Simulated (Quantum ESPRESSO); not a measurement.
# Fields calculation, with input and output: Br

System: Br (I4/mmm, 1 atom in the cell).
Method: Kohn-Sham DFT of a periodic cell, LDA with D2, PseudoDojo 0.4.1 SR LDA standard, no spin polarisation (Quantum ESPRESSO 7.5).

The structure derives from a Materials Project entry.

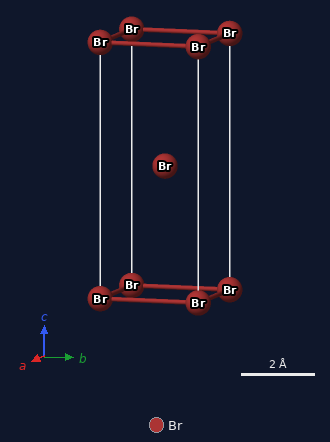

Figure 1. The input geometry (ball-and-stick view of the cell 2 times as large as that of the calculation, set on its symmetry axes, seen slightly off an axis).

The input
```
&CONTROL
  calculation = 'scf'
  prefix = 'pwscf'
  outdir = './tmp'
  pseudo_dir = './pseudo'
  tprnfor = .true.
  tstress = .true.
  disk_io = 'low'
/
&SYSTEM
  ibrav = 0
  nat = 1
  ntyp = 1
  ecutwfc = 44
  nbnd = 9
  occupations = 'smearing'
  smearing = 'gaussian'
  degauss = 0.00734986
  vdw_corr = 'grimme-d2'
/
&ELECTRONS
  conv_thr = 2d-10
  electron_maxstep = 120
  mixing_beta = 0.5
/
ATOMIC_SPECIES
Br    79.9040 Br.upf
CELL_PARAMETERS bohr
  -2.6900094631    2.6900094631    6.7605280354
   2.6900094631   -2.6900094631    6.7605280354
   2.6900094631    2.6900094631   -6.7605280354
ATOMIC_POSITIONS bohr
Br     0.0000000000    0.0000000000    0.0000000000
K_POINTS automatic
13 13 13 0 0 0
```

File pp_density.in
```
&INPUTPP
  prefix = 'pwscf'
  outdir = './tmp'
  filplot = 'density.dat'
  plot_num = 0
/
&PLOT
  nfile = 1
  filepp(1) = 'density.dat'
  iflag = 3
  output_format = 6
  fileout = 'density.cube'
/
```

File pp_potential.in
```
&INPUTPP
  prefix = 'pwscf'
  outdir = './tmp'
  filplot = 'potential.dat'
  plot_num = 11
/
&PLOT
  nfile = 1
  filepp(1) = 'potential.dat'
  iflag = 3
  output_format = 6
  fileout = 'potential.cube'
/
```

File pp_elf.in
```
&INPUTPP
  prefix = 'pwscf'
  outdir = './tmp'
  filplot = 'elf.dat'
  plot_num = 8
/
&PLOT
  nfile = 1
  filepp(1) = 'elf.dat'
  iflag = 3
  output_format = 6
  fileout = 'elf.cube'
/
```

File pp_potential_ks.in
```
&INPUTPP
  prefix = 'pwscf'
  outdir = './tmp'
  filplot = 'potential_ks.dat'
  plot_num = 1
/
&PLOT
  nfile = 1
  filepp(1) = 'potential_ks.dat'
  iflag = 3
  output_format = 6
  fileout = 'potential_ks.cube'
/
```

Run as:
```bash
OMP_NUM_THREADS=1 pw.x -in pw.in > pw.out
OMP_NUM_THREADS=1 pp.x -in pp_density.in > pp_density.out
OMP_NUM_THREADS=1 pp.x -in pp_potential.in > pp_potential.out
OMP_NUM_THREADS=1 pp.x -in pp_elf.in > pp_elf.out
OMP_NUM_THREADS=1 pp.x -in pp_potential_ks.in > pp_potential_ks.out
```

Log
```
This program is part of the open-source Quantum ESPRESSO suite
     for quantum simulation of materials; please cite
         "P. Giannozzi et al., J. Phys.:Condens. Matter 21 395502 (2009);
         "P. Giannozzi et al., J. Phys.:Condens. Matter 29 465901 (2017);
         "P. Giannozzi et al., J. Chem. Phys. 152 154105 (2020);
          URL
     in publications or presentations arising from this work. More details at

     Message from routine setup:
     using ibrav=0 with symmetry is DISCOURAGED, use correct ibrav instead

     G-vector sticks info
     --------------------
     sticks:   dense  smooth     PW     G-vecs:    dense   smooth      PW
     Sum         725     725    249                 7761     7761    1605

     Using Slab Decomposition

     bravais-lattice index     =            0
     lattice parameter (alat)  =       7.7574  a.u.
     unit-cell volume          =     195.6808 (a.u.)^3
     number of atoms/cell      =            1
     number of atomic types    =            1
     number of electrons       =         7.00
     number of Kohn-Sham states=            9
     kinetic-energy cutoff     =      44.0000  Ry
     charge density cutoff     =     176.0000  Ry
     scf convergence threshold =      2.0E-10
     mixing beta               =       0.5000
     number of iterations used =            8  plain     mixing
     Exchange-correlation= SLA  PW   NOGX NOGC
                           (   1   4   0   0   0   0   0)

     celldm(1)=   7.757386  celldm(2)=   0.000000  celldm(3)=   0.000000
     celldm(4)=   0.000000  celldm(5)=   0.000000  celldm(6)=   0.000000

     crystal axes: (cart. coord. in units of alat)
               a(1) = (  -0.346768   0.346768   0.871496 )
               a(2) = (   0.346768  -0.346768   0.871496 )
               a(3) = (   0.346768   0.346768  -0.871496 )

     reciprocal axes: (cart. coord. in units 2 pi/alat)
               b(1) = ( -0.000000  1.441888  0.573726 )
               b(2) = (  1.441888 -0.000000  0.573726 )
               b(3) = (  1.441888  1.441888  0.000000 )

     PseudoPot. # 1 for Br read from file:
     Br.upf
     Pseudo is Norm-conserving + core correction, Zval =  7.0
     Generated using ONCVPSP code by D. R. Hamann
     Using radial grid of 1084 points,  6 beta functions with:
                l(1) =   0
                l(2) =   0
                l(3) =   1
                l(4) =   1
                l(5) =   2
                l(6) =   2

     atomic species   valence    mass     pseudopotential
     Br                7.00    79.90400     Br( 1.00)

     16 Sym. Ops., with inversion, found

   Cartesian axes

     site n.     atom                  positions (alat units)
         1        Br     tau(   1) = (   0.0000000   0.0000000   0.0000000  )

     -------------------------------------------------
     Parameters for Dispersion (Grimme-D2) Correction:
     -------------------------------------------------
       atom      VdW radius       C_6

        Br         3.305        432.600

     number of k points=   196  Gaussian smearing, width (Ry)=  0.0073

     Number of k-points >= 100: set verbosity='high' to print them.

     Dense  grid:     7761 G-vectors     FFT dimensions: (  36,  36,  36)

     Initial potential from superposition of free atoms

     starting charge       7.0000, renormalised to       7.0000
     Starting wfcs are    4 randomized atomic wfcs +    5 random wfcs

     Self-consistent Calculation

     iteration #  1     ecut=    44.00 Ry     beta= 0.50
     Davidson diagonalization with overlap
     ethr =  1.00E-02,  avg # of iterations =  6.8

     Threshold (ethr) on eigenvalues was too large:
     Diagonalizing with lowered threshold

     Davidson diagonalization with overlap
     ethr =  1.15E-04,  avg # of iterations =  3.6

     total energy              =     -31.56860757 Ry
     estimated scf accuracy    <       0.00803989 Ry

     iteration #  2     ecut=    44.00 Ry     beta= 0.50
     Davidson diagonalization with overlap
     ethr =  1.15E-04,  avg # of iterations =  1.0

     total energy              =     -31.56851187 Ry
     estimated scf accuracy    <       0.00099221 Ry

     iteration #  3     ecut=    44.00 Ry     beta= 0.50
     Davidson diagonalization with overlap
     ethr =  1.42E-05,  avg # of iterations =  2.6

     total energy              =     -31.56863487 Ry
     estimated scf accuracy    <       0.00000815 Ry

     iteration #  4     ecut=    44.00 Ry     beta= 0.50
     Davidson diagonalization with overlap
     ethr =  1.16E-07,  avg # of iterations =  3.3

     total energy              =     -31.56863681 Ry
     estimated scf accuracy    <       0.00000073 Ry

     iteration #  5     ecut=    44.00 Ry     beta= 0.50
     Davidson diagonalization with overlap
     ethr =  1.04E-08,  avg # of iterations =  1.2

     total energy              =     -31.56863683 Ry
     estimated scf accuracy    <          8.5E-09 Ry

     iteration #  6     ecut=    44.00 Ry     beta= 0.50
     Davidson diagonalization with overlap
     ethr =  1.21E-10,  avg # of iterations =  2.1

     total energy              =     -31.56863683 Ry
     estimated scf accuracy    <          3.0E-10 Ry

     iteration #  7     ecut=    44.00 Ry     beta= 0.50
     Davidson diagonalization with overlap
     ethr =  4.31E-12,  avg # of iterations =  2.0

     End of self-consistent calculation

     Number of k-points >= 100: set verbosity='high' to print the bands.

     the Fermi energy is     3.3741 ev

!    total energy              =     -31.56863683 Ry
     estimated scf accuracy    <          8.7E-11 Ry
     smearing contrib. (-TS)   =      -0.00022147 Ry
     internal energy E=F+TS    =     -31.56841536 Ry

     The total energy is F=E-TS. E is the sum of the following terms:
     one-electron contribution =      -1.25018295 Ry
     hartree contribution      =       3.52255265 Ry
     xc contribution           =     -10.26302545 Ry
     ewald contribution        =     -23.56413683 Ry
     Dispersion Correction     =      -0.01362279 Ry

     convergence has been achieved in   7 iterations

     Forces acting on atoms (cartesian axes, Ry/au):

     atom    1 type  1   force =     0.00000000    0.00000000    0.00000000

     Total force =     0.000000     Total SCF correction =     0.000000

     Computing stress (Cartesian axis) and pressure

          total   stress  (Ry/bohr**3)                   (kbar)     P=      -42.77
  -0.00032733  -0.00000000  -0.00000000          -48.15       -0.00       -0.00
  -0.00000000  -0.00032733  -0.00000000           -0.00      -48.15       -0.00
  -0.00000000  -0.00000000  -0.00021767           -0.00       -0.00      -32.02

=------------------------------------------------------------------------------=
   JOB DONE.
=------------------------------------------------------------------------------=
```

File pp_potential.out
```
This program is part of the open-source Quantum ESPRESSO suite
     for quantum simulation of materials; please cite
         "P. Giannozzi et al., J. Phys.:Condens. Matter 21 395502 (2009);
         "P. Giannozzi et al., J. Phys.:Condens. Matter 29 465901 (2017);
         "P. Giannozzi et al., J. Chem. Phys. 152 154105 (2020);
          URL
     in publications or presentations arising from this work. More details at

     ./tmp/pwscf.save/

     IMPORTANT: XC functional enforced from input :
     Exchange-correlation= PW
                           (   1   4   0   0   0   0   0)
     Any further DFT definition will be discarded
     Please, verify this is what you really want

     G-vector sticks info
     --------------------
     sticks:   dense  smooth     PW     G-vecs:    dense   smooth      PW
     Sum         725     725    249                 7761     7761    1605

     Using Slab Decomposition

     Calling punch_plot, plot_num =  11
     Writing data to file  potential.dat
     Reading data from file  potential.dat

     Writing data to be plotted to file potential.cube
     Plot Type: 3D                     Output format: Gaussian cube

=------------------------------------------------------------------------------=
   JOB DONE.
=------------------------------------------------------------------------------=
```

File pp_potential_ks.out
```
This program is part of the open-source Quantum ESPRESSO suite
     for quantum simulation of materials; please cite
         "P. Giannozzi et al., J. Phys.:Condens. Matter 21 395502 (2009);
         "P. Giannozzi et al., J. Phys.:Condens. Matter 29 465901 (2017);
         "P. Giannozzi et al., J. Chem. Phys. 152 154105 (2020);
          URL
     in publications or presentations arising from this work. More details at

     ./tmp/pwscf.save/

     IMPORTANT: XC functional enforced from input :
     Exchange-correlation= PW
                           (   1   4   0   0   0   0   0)
     Any further DFT definition will be discarded
     Please, verify this is what you really want

     G-vector sticks info
     --------------------
     sticks:   dense  smooth     PW     G-vecs:    dense   smooth      PW
     Sum         725     725    249                 7761     7761    1605

     Using Slab Decomposition

     Calling punch_plot, plot_num =   1
     Writing data to file  potential_ks.dat
     Reading data from file  potential_ks.dat

     Writing data to be plotted to file potential_ks.cube
     Plot Type: 3D                     Output format: Gaussian cube

=------------------------------------------------------------------------------=
   JOB DONE.
=------------------------------------------------------------------------------=
```

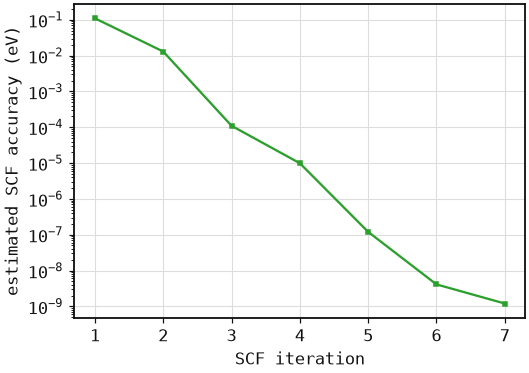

Figure 2. Convergence of the self-consistent field: estimated SCF accuracy against the iteration. The field takes 7 iterations in all.

Key numbers

| quantity | value |
| --- | --- |
| outcome | converged |
| space group (tolerance 0.01 Å) | I4/mmm (139) |
| electrons treated | 7 |
| free energy | −429.5132 eV |
| Fermi energy | 3.374 eV |
| gap on the k-point mesh | none (metallic) |
| pressure | −4.28 GPa |
| largest force (length of the vector) | under 0.001 eV/Å |
| hardware | 1 thread of Arm Neoverse V2, 24 GiB of memory available, shared host |
| wall time | 35 s |
| peak memory | 0.09 GiB |

Notes

The record of the run, not the program, notes: D2 scale of PBE kept for another functional. Points of doubt noted for this run: d2 scale of pbe kept for another functional. The cell holds an odd number of electrons but the run has no spin polarisation, so it comes out as a metal.
